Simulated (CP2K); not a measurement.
System: BaTe.

The calculation's input:

```
&GLOBAL
  PROJECT bate_scf
  RUN_TYPE ENERGY_FORCE
  PRINT_LEVEL LOW
&END GLOBAL
&FORCE_EVAL
  METHOD QS
  STRESS_TENSOR ANALYTICAL
  &DFT
    BASIS_SET_FILE_NAME BASIS_MOLOPT_UZH
    POTENTIAL_FILE_NAME POTENTIAL_UZH
    &MGRID
      CUTOFF 450
      REL_CUTOFF 60
      NGRIDS 4
    &END MGRID
    &QS
      METHOD GPW
      EPS_DEFAULT 1.0E-10
    &END QS
    &KPOINTS
      SCHEME MONKHORST-PACK 7 7 7
      GAMMA_CENTERED T
      SYMMETRY T
      SYMMETRY_BACKEND SPGLIB
    &END KPOINTS
    &SCF
      SCF_GUESS ATOMIC
      EPS_SCF 1.0E-6
      MAX_SCF 100
      ADDED_MOS 10
      CHOLESKY OFF
      EPS_EIGVAL 1.0E-7
      &DIAGONALIZATION ON
        ALGORITHM STANDARD
      &END DIAGONALIZATION
      &MIXING ON
        METHOD BROYDEN_MIXING
        ALPHA 0.4
        BETA 1.5
        NBUFFER 8
      &END MIXING
      &SMEAR ON
        METHOD GAUSSIAN
        SIGMA [eV] 0.1
      &END SMEAR
    &END SCF
    &XC
      &XC_FUNCTIONAL
        &GGA_X_RPBE
        &END GGA_X_RPBE
        &GGA_C_PBE
        &END GGA_C_PBE
      &END XC_FUNCTIONAL
    &END XC
    &PRINT
      &KPOINTS ON
      &END KPOINTS
      &MULLIKEN ON
      &END MULLIKEN
      &MO ON
        ENERGIES T
        OCCUPATION_NUMBERS T
        &EACH
          QS_SCF 0
        &END EACH
        ADD_LAST NUMERIC
      &END MO
      &E_DENSITY_CUBE ON
        STRIDE 1
      &END E_DENSITY_CUBE
      &V_HARTREE_CUBE ON
        STRIDE 1
      &END V_HARTREE_CUBE
      &ELF_CUBE ON
        STRIDE 1
      &END ELF_CUBE
    &END PRINT
  &END DFT
  &SUBSYS
    &CELL
      A 4.8224682477 0.0000000000 0.0000000000
      B 2.4112341238 4.1763800114 0.0000000000
      C 2.4112341238 1.3921266705 3.9375288359
      PERIODIC XYZ
    &END CELL
    &COORD
      SCALED
      Ba  0.0000000000 0.0000000000 0.0000000000
      Te  0.5000000000 0.5000000000 0.5000000000
    &END COORD
    &KIND Ba
      BASIS_SET TZVP-MOLOPT-PBE-GTH-q10
      POTENTIAL GTH-PBE-q10
    &END KIND
    &KIND Te
      BASIS_SET TZVP-MOLOPT-PBE-GTH-q6
      POTENTIAL GTH-PBE-q6
    &END KIND
    &PRINT
      &ATOMIC_COORDINATES ON
      &END ATOMIC_COORDINATES
      &CELL ON
      &END CELL
    &END PRINT
  &END SUBSYS
  &PRINT
    &FORCES ON
    &END FORCES
    &STRESS_TENSOR ON
    &END STRESS_TENSOR
  &END PRINT
&END FORCE_EVAL
```

Run with:

```sh
OMP_NUM_THREADS=1 cp2k.psmp -i bate_scf.inp -o bate_scf.out
```

Below, planes, directions and counts refer to the conventional cell (a = 6.82 Å, b = 6.82 Å, c = 6.82 Å, α = 90.00°, β = 90.00°, γ = 90.00°).

Space group Fm-3m; computed pressure about 5 GPa in this cell.

Method: CP2K 2026.2, Kohn-Sham DFT of a periodic cell, RPBE, GTH-PBE with UZH-TZVP basis.

**What can the converged valence pseudo-density and electron localisation function tell about the bonding?**

Ba–Te (3.41 Å): ρ is about 0.14 e/Å³ halfway; the ELF is about 0.20 at the midpoint: no shared electron pair shows on this line.

**Does the calculation give a band gap?**

It is gapped, with a Kohn–Sham gap of 1.5 eV on the k-point mesh, an upper bound to the gap of this method.

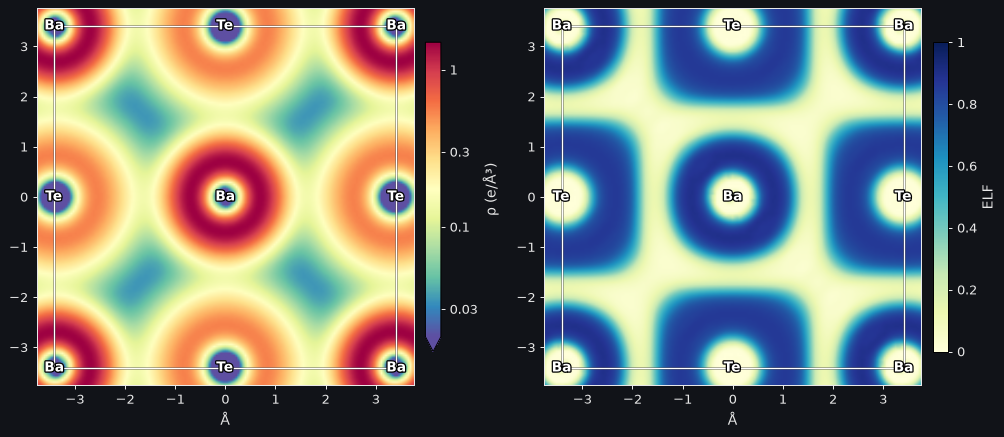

Computed valence pseudo-density and electron localisation function on the (100) plane of the conventional cell, in this order. 

Time and hardware: the RPBE single point behind this (2 atoms in its input) took 54 s of wall time on one thread of Arm Neoverse V2. The host was shared with other jobs.
